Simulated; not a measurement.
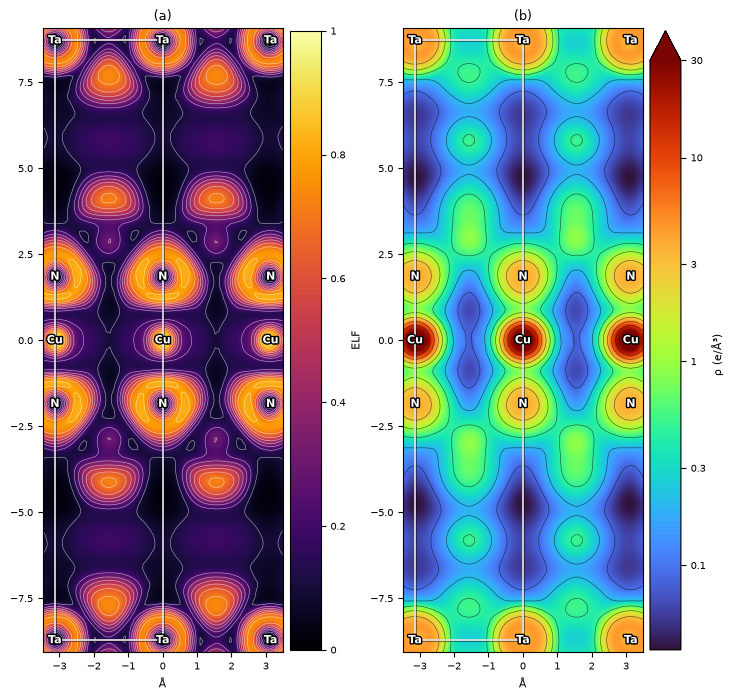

TaCuN2. (a) electron localisation function; (b) valence electron density on the (010) plane of the conventional cell.

Space group R-3m; computed without spin polarisation.

Method: DFT r2SCAN, scalar-relativistic, plane waves, PAW.

The density is the valence pseudo-density of a PAW calculation; it isn't the true density close to the nuclei.

```yaml
crystal:
  lattice:
    - [3.13600, 0.00000, 0.00000]
    - [-1.56800, 2.71586, 0.00000]
    - [0.00000, 0.00000, 17.43801]
  atoms:
    - { symbol: Ta, position: [0.33333, 0.66667, 0.16667] }
    - { symbol: Ta, position: [0.00000, 0.00000, 0.50000] }
    - { symbol: Ta, position: [0.66667, 0.33333, 0.83333] }
    - { symbol: Cu, position: [0.00000, 0.00000, 0.00000] }
    - { symbol: Cu, position: [0.66667, 0.33333, 0.33333] }
    - { symbol: Cu, position: [0.33333, 0.66667, 0.66667] }
    - { symbol: N, position: [0.00000, 0.00000, 0.10606] }
    - { symbol: N, position: [0.66667, 0.33333, 0.43939] }
    - { symbol: N, position: [0.33333, 0.66667, 0.77272] }
    - { symbol: N, position: [0.66667, 0.33333, 0.22728] }
    - { symbol: N, position: [0.33333, 0.66667, 0.56061] }
    - { symbol: N, position: [0.00000, 0.00000, 0.89394] }
```

Describe what can be read from this map.

- Atoms in the plane: Ta, Cu and N.
- Atoms just off the plane (Ta, 0.9 Å away, Cu, 0.9 Å away and N, 0.9 Å away) can leave unmarked features too.
- Cu–N (1.85 Å): ρ at the midpoint is about 0.88 e/Å³; the ELF peaks at about 0.85 in the valence shell of N, 0.6 Å from its nucleus, and is about 0.30 at the midpoint.
- Between the atoms the lowest density in this plane is 0.04 e/Å³.
- The features right at Ta and Cu lie inside the PAW spheres, where the map follows smoothed inner orbitals and isn't to be read closely.

Does the calculation make it a metal, or give it a gap?

It is gapped, with a Kohn–Sham gap of 0.74 eV on the k-point mesh, an upper bound to the gap of this method.

Run time: a run of the r2SCAN relaxation behind this (4 atoms in its input) needed 4 min of wall time on one thread of Arm Neoverse V1, with a peak memory of 0.74 GiB. Launch command: `dft run input.yaml --threads 1 --pin off --max-ram 2560MiB --backend cpu --events-out ev --progress --plain --runs-dir out`. The host was shared, and the program was a development build.
